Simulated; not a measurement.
## What a change does: single-point calculation on Si

System: Si (4 atoms in the cell).
Method of the first run: DFT, r2SCAN, plane waves, norm-conserving potentials, no spin polarisation.

The structure derives from a Materials Project entry. Text and figures count atoms from 1; the logs count them from 0 in places.

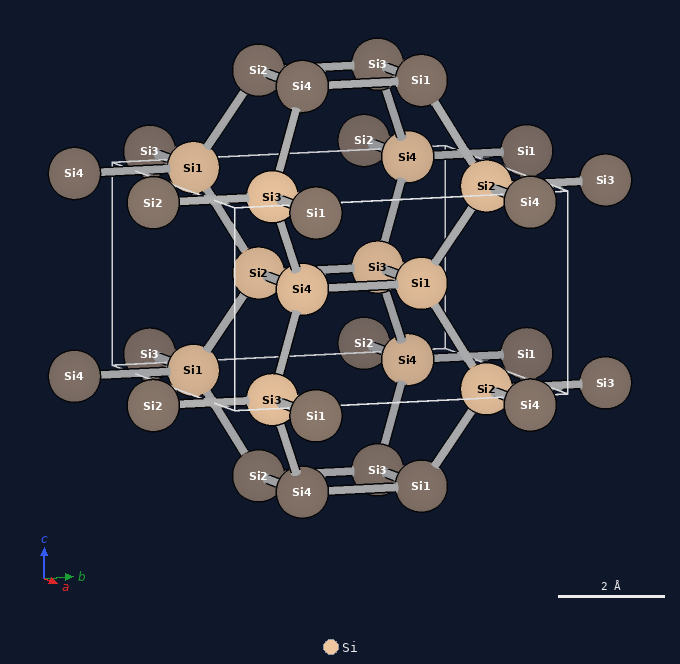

**Figure 1.** The structure as given in the input (ball-and-stick view of the cell 2 times as large as that of the calculation, set on its symmetry axes, seen slightly off an axis; neighbours outside the cell are drawn fainter; atoms are numbered from 1 in the order of the input).

## Input file, the first run
```yaml
crystal:
  lattice:
    - [-3.3622996624, 3.3622996624, 1.9385742393]
    - [3.3622996624, -3.3622996624, 1.9385742393]
    - [3.3622996624, 3.3622996624, -1.9385742393]
  atoms:
    - { symbol: Si, position: [0.1785513464, 0.1785513464, 0.3571026927] }
    - { symbol: Si, position: [0.8214486536, 0.8214486536, 0.6428973073] }
    - { symbol: Si, position: [0.1785513464, 0.8214486536, 0.0] }
    - { symbol: Si, position: [0.8214486536, 0.1785513464, 0.0] }
basis:
  ecutwfc: 500
kpoints:
  mp_grid: { grid: [10, 10, 10] }
hamiltonian:
  xc: r2scan
  pseudopotentials: { kind: nc }
scf:
  occupations: { method: gaussian, width: 0.02 }
  mixing: { algorithm: broyden, beta: 0.1 }
output:
  forces: true
  eigenvalues: true
  stress: true
```

Command:
```bash
dft run input.yaml --threads 1 --pin off --max-ram 2560MiB --backend cpu --events-out ev --progress --plain --runs-dir out
```

Hardware: 1 thread of an Arm (aarch64) CPU, shared host.

## Output, shortened to warnings, some set-up lines, iterations and results (the first run)
```
Basis set: ecut = 500 eV, 2239 PW (Γ), exchange–correlation on 160×160×160 points (64 copies of the dense FFT grid, shifted against one another)
Symmetry: 16 space group operations
k-points: 102 of 1000
Initial density: superposition of atomic densities (chi_scale 0.1, normalization cell)
[...]
SCF iter   1: F=—  HF=-473.838190 eV  |F-HF|=—  |Δ(HF+E_count)|=         —  Δρ=4.24e-2  dr2=1.60e0  dr2_τ=2.45e-2  ethr=3.10e-3  ⟨swp⟩=8.1  Hψ=10057  notcnv=0
SCF iter   2: F=—  HF=-473.698259 eV  |F-HF|=—  |Δ(HF+E_count)|=   1.40e-1  Δρ=3.77e-2  dr2=1.23e0  dr2_τ=4.08e-3  ethr=3.10e-3  ⟨swp⟩=1.0  Hψ=2041  notcnv=0  κ⁻¹=1.0e0(r=1)
SCF iter   3: F=—  HF=-473.669931 eV  |F-HF|=—  |Δ(HF+E_count)|=   2.83e-2  Δρ=1.91e-2  dr2=2.69e-1  dr2_τ=1.25e-3  ethr=3.10e-3  ⟨swp⟩=3.0  Hψ=2374  notcnv=0  κ⁻¹=4.9e-2(r=2)
SCF iter   4: F=—  HF=-473.683566 eV  |F-HF|=—  |Δ(HF+E_count)|=   1.36e-2  Δρ=6.59e-3  dr2=4.44e-2  dr2_τ=1.34e-4  ethr=1.68e-3  ⟨swp⟩=3.1  Hψ=2341  notcnv=0  κ⁻¹=2.1e-3(r=3)
SCF iter   5: F=—  HF=-473.679346 eV  |F-HF|=—  |Δ(HF+E_count)|=   4.22e-3  Δρ=2.51e-3  dr2=3.87e-3  dr2_τ=2.77e-5  ethr=2.77e-4  ⟨swp⟩=2.8  Hψ=2527  notcnv=0  κ⁻¹=9.7e-5(r=4)
SCF iter   6: F=—  HF=-473.680343 eV  |F-HF|=—  |Δ(HF+E_count)|=   9.96e-4  Δρ=1.50e-3  dr2=2.07e-3  dr2_τ=1.01e-5  ethr=2.42e-5  ⟨swp⟩=2.1  Hψ=1853  notcnv=0  κ⁻¹=7.1e-5(r=5)
SCF iter   7: F=—  HF=-473.680201 eV  |F-HF|=—  |Δ(HF+E_count)|=   1.42e-4  Δρ=3.06e-4  dr2=8.26e-5  dr2_τ=1.45e-6  ethr=1.29e-5  ⟨swp⟩=2.6  Hψ=2322  notcnv=0  κ⁻¹=1.0e-5(r=6)
SCF iter   8: F=—  HF=-473.680212 eV  |F-HF|=—  |Δ(HF+E_count)|=   1.13e-5  Δρ=8.56e-5  dr2=5.45e-6  dr2_τ=1.42e-7  ethr=5.17e-7  ⟨swp⟩=2.5  Hψ=2149  notcnv=0  κ⁻¹=1.5e-6(r=7)
SCF iter   9: F=—  HF=-473.680213 eV  |F-HF|=—  |Δ(HF+E_count)|=   8.40e-7  Δρ=7.21e-5  dr2=3.91e-6  dr2_τ=1.02e-7  ethr=3.40e-8  ⟨swp⟩=1.0  Hψ=1224  notcnv=0  κ⁻¹=2.3e-7(r=8)
SCF iter  10: F=-473.680214 eV  HF=-473.680214 eV  |F-HF|=9.33e-8  |Δ(HF+E_count)|=   8.90e-7  Δρ=1.44e-5  dr2=9.92e-8  dr2_τ=4.75e-9  ethr=6.25e-10  ⟨swp⟩=5.1  Hψ=7363  …
SCF 1 converged in 10 iterations: F = -473.680214 eV  dr2 = 9.92e-8
SCF converged after 10 iterations
Stability not checked: this state was not tested for a lower state beside it, because the mixer in use, unlike msr1, does not test its closes by its own steps (another_mixer; see scf.mixing.algorithm and scf.lower_state_search)
Free energy (F): -473.680214 eV
Harris-Foulkes:  -473.680214 eV  (|F-HF|=9.33e-8)
Internal energy: -473.680214 eV  (E = F + TS)
E sigma→0 (E₀):  -473.680214 eV
Fermi energy:    5.717197 eV
--- Per-component energies (eV) ---
  E_band       = 1.426772
  E_kinetic    = 168.759025
  E_local      = -148.699117  (includes V_loc(G=0)·N_el)
  E_nonlocal   = 78.512512
  E_hartree    = 40.728665
  E_xc         = -179.970472
  E_vxc        = -186.291741  (∫ρ·V_xc dr)
  E_vtau       = 7.688591  (kinetic-family band-sum trace: ∫τ·v_τ [+ j·A + Jᵃ·Aᵃ] dr)
  E_ewald      = -433.010827
  E_smearing   = -0.000000  (= −TS)
  E_closure    = -0.000000  (closes the sum)
  Σ components = -473.680214   (vs F -473.680214, Δ=0.00e0)
--- Forces (eV/Å), atoms counted from 1 ---
  atom   1  Si    -0.00062726    -0.00062726     0.00000000
  atom   2  Si     0.00062726     0.00062726     0.00000000
  atom   3  Si     0.00062726    -0.00062726    -0.00000000
  atom   4  Si    -0.00062726     0.00062726     0.00000000
  max |Σ_I F_I| component: 1.21e-17 eV/Å
--- Stress (GPa, compression-positive) ---
       -2.442357       0.000000       0.000000
        0.000000      -2.442357       0.000000
        0.000000       0.000000      -2.448237
  P = ⅓ Tr σ = -2.4443 GPa (-24.443 kbar)
```

For the second run the input was changed thus:
```diff
-    - [-3.3622996624, 3.3622996624, 1.9385742393]
-    - [3.3622996624, -3.3622996624, 1.9385742393]
-    - [3.3622996624, 3.3622996624, -1.9385742393]
+    - [-3.2904965714, 3.2904965714, 1.906193111]
+    - [3.2904965714, -3.2904965714, 1.906193111]
+    - [3.2904965714, 3.2904965714, -1.906193111]
-    - { symbol: Si, position: [0.1785513464, 0.1785513464, 0.3571026927] }
-    - { symbol: Si, position: [0.8214486536, 0.8214486536, 0.6428973073] }
-    - { symbol: Si, position: [0.1785513464, 0.8214486536, 0.0] }
-    - { symbol: Si, position: [0.8214486536, 0.1785513464, 0.0] }
-basis:
-  ecutwfc: 500
+    - { symbol: Si, position: [0.1790295818, 0.1790295818, 0.3580591637] }
+    - { symbol: Si, position: [0.8209704182, 0.8209704182, 0.6419408363] }
+    - { symbol: Si, position: [0.1790295818, 0.8209704182, 0.0] }
+    - { symbol: Si, position: [0.8209704182, 0.1790295818, 0.0] }
-  mixing: { algorithm: broyden, beta: 0.1 }
+  eigensolver: { kind: davidson }
+accuracy: high
```

Predict how the results change.

With the same functional and potentials, the second run lies 0.7 meV per atom higher (other lines of the input change too). The gap on the mesh goes from 0.57 to 0.39 eV. The pressure goes from −2.44 to 2.87 GPa. The volume per atom goes from 21.92 to 20.64 Å³. The SCF takes 9 iterations against 10. The plane waves at Γ go from 2239 to 2019.

## Output, shortened to warnings, some set-up lines, iterations and results (the second run)
```
Basis set: ecut = 489.804952 eV, 2019 PW (Γ), exchange–correlation on 225×225×225 points (125 copies of the dense FFT grid, shifted against one another)
Symmetry: 16 space group operations
k-points: 102 of 1000
Initial density: superposition of atomic densities (chi_scale 0.1, normalization cell)
[...]
SCF iter   1: F=—  HF=-473.867266 eV  |F-HF|=—  |Δ(HF+E_count)|=         —  Δρ=4.57e-2  dr2=1.78e0  dr2_τ=3.04e-2  ethr=1.13e-2  ⟨swp⟩=3.2  Hψ=7225  notcnv=0
SCF iter   2: F=—  HF=-473.650641 eV  |F-HF|=—  |Δ(HF+E_count)|=   2.17e-1  Δρ=2.11e-2  dr2=3.03e-1  dr2_τ=1.61e-3  ethr=1.11e-2  ⟨swp⟩=2.1  Hψ=2456  notcnv=1  defer=1
SCF iter   3: F=—  HF=-473.676901 eV  |F-HF|=—  |Δ(HF+E_count)|=   2.63e-2  Δρ=2.85e-3  dr2=6.13e-3  dr2_τ=6.97e-5  ethr=4.08e-5  ⟨swp⟩=4.9  Hψ=5992  notcnv=0  defer=92
SCF iter   4: F=—  HF=-473.677489 eV  |F-HF|=—  |Δ(HF+E_count)|=   5.88e-4  Δρ=6.79e-4  dr2=3.25e-4  dr2_τ=4.06e-6  ethr=3.83e-5  ⟨swp⟩=3.4  Hψ=2653  notcnv=0  defer=18
SCF iter   5: F=—  HF=-473.677596 eV  |F-HF|=—  |Δ(HF+E_count)|=   1.07e-4  Δρ=6.69e-5  dr2=5.28e-6  dr2_τ=7.86e-8  ethr=2.03e-6  ⟨swp⟩=3.2  Hψ=2780  notcnv=0  defer=16
SCF iter   6: F=—  HF=-473.677598 eV  |F-HF|=—  |Δ(HF+E_count)|=   1.75e-6  Δρ=1.46e-5  dr2=2.04e-7  dr2_τ=5.73e-9  ethr=3.30e-8  ⟨swp⟩=3.8  Hψ=2933  notcnv=0  defer=7
SCF iter   7: F=-473.677598 eV  HF=-473.677598 eV  |F-HF|=4.39e-9  |Δ(HF+E_count)|=   6.89e-8  Δρ=3.02e-6  dr2=3.38e-9  dr2_τ=7.47e-11  ethr=1.27e-9  ⟨swp⟩=3.7  Hψ=2806  …
SCF iter   8: F=—  HF=-473.677598 eV  |F-HF|=—  |Δ(HF+E_count)|=   6.65e-9  Δρ=4.93e-7  dr2=3.26e-10  dr2_τ=3.49e-12  ethr=2.11e-11  ⟨swp⟩=4.2  Hψ=3101  notcnv=0  defer=3
SCF iter   9: F=-473.677598 eV  HF=-473.677598 eV  |F-HF|=9.09e-13  |Δ(HF+E_count)|=  1.15e-11  Δρ=4.19e-8  dr2=2.44e-12  dr2_τ=1.62e-14  ethr=2.04e-12  ⟨swp⟩=3.1  Hψ=2572  …
SCF 1 converged in 9 iterations: F = -473.677598 eV  dr2 = 2.44e-12
  Residual-converged pass: ⟨swp⟩=4.8  Hψ=3597  notcnv=0  max |occ|·‖R‖ = 1.3e-7 eV (tolerance 1.3e-7 eV)  dr2=2.28e-12  dr2_τ=1.84e-14  max |Δocc| = 1.8e-46
SCF converged after 9 iterations
Free energy (F): -473.677598 eV
Harris-Foulkes:  -473.677598 eV  (|F-HF|=9.09e-13)
Internal energy: -473.677598 eV  (E = F + TS)
E sigma→0 (E₀):  -473.677598 eV
Fermi energy:    6.288320 eV
--- Per-component energies (eV) ---
  E_band       = 8.243639
  E_kinetic    = 172.799021
  E_local      = -141.749672  (includes V_loc(G=0)·N_el)
  E_nonlocal   = 79.896924
  E_hartree    = 39.138419
  E_xc         = -181.798326
  E_vxc        = -188.735751  (∫ρ·V_xc dr)
  E_vtau       = 7.756276  (kinetic-family band-sum trace: ∫τ·v_τ [+ j·A + Jᵃ·Aᵃ] dr)
  E_ewald      = -441.963963
  E_smearing   = -0.000000  (= −TS)
  E_closure    = -0.000000  (closes the sum)
  Σ components = -473.677598   (vs F -473.677598, Δ=0.00e0)
--- Forces (eV/Å), atoms counted from 1 ---
  atom   1  Si     0.00080690     0.00080690     0.00000000
  atom   2  Si    -0.00080690    -0.00080690     0.00000000
  atom   3  Si    -0.00080690     0.00080690     0.00000000
  atom   4  Si     0.00080690    -0.00080690    -0.00000000
  max |Σ_I F_I| component: 1.21e-17 eV/Å
--- Stress (GPa, compression-positive) ---
        2.875557       0.000000       0.000000
        0.000000       2.875557       0.000000
        0.000000       0.000000       2.844884
  P = ⅓ Tr σ = 2.8653 GPa (28.653 kbar)
```

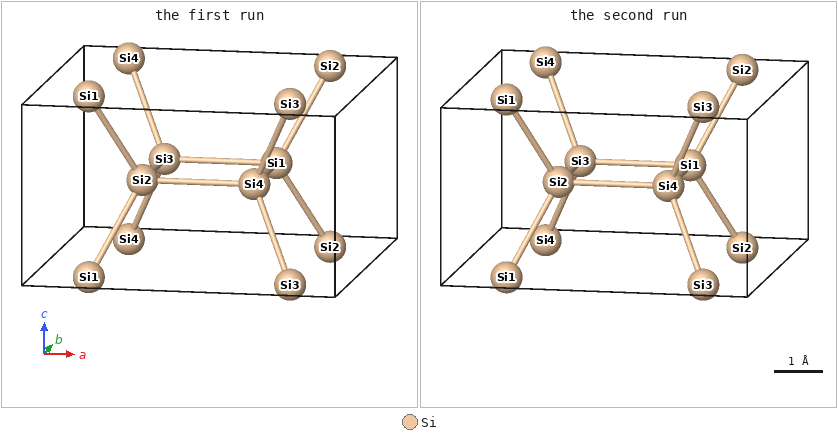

**Figure 2.** The two input geometries at one scale (ball-and-stick view of the cell 2 times as large as that of the calculation, set on its symmetry axes, seen slightly off an axis). The largest moves relative to the cell, 0.004 Å, are those of Si1, Si2, Si3 and Si4. (The mean shift of all atoms is removed.) Cell: a = b 6.725 → 6.581 Å (−2.1 %), c 3.877 → 3.812 Å (−1.7 %). Volume −5.8 %. Among the contacts that change: Si1–Si2 2.367 → 2.319 Å, Si1–Si3 2.401 → 2.356 Å.

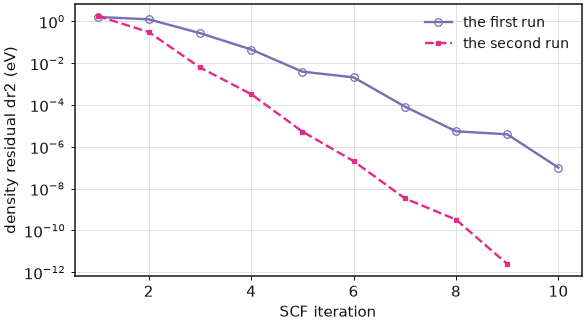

**Figure 3.** Convergence of the two runs: density residual dr2 against the SCF iteration. The first run takes 10 iterations in all, and the second run takes 9.

## The two runs side by side

| quantity | the first run | the second run |
| --- | --- | --- |
| outcome | converged | converged |
| free energy per atom (eV) | −118.4201 | −118.4194 |
| gap on the mesh (eV) | 0.57 | 0.39 |
| pressure (GPa) | −2.44 | 2.87 |
| volume per atom (Å³) | 21.92 | 20.64 |
| largest force (eV/Å) | 0.001 | 0.001 |
| SCF iterations | 10 | 9 |
| irreducible k-points | 102 | 102 |
| plane waves at Γ | 2239 | 2019 |
| wall time (shared host) | 19 s | 22 s |
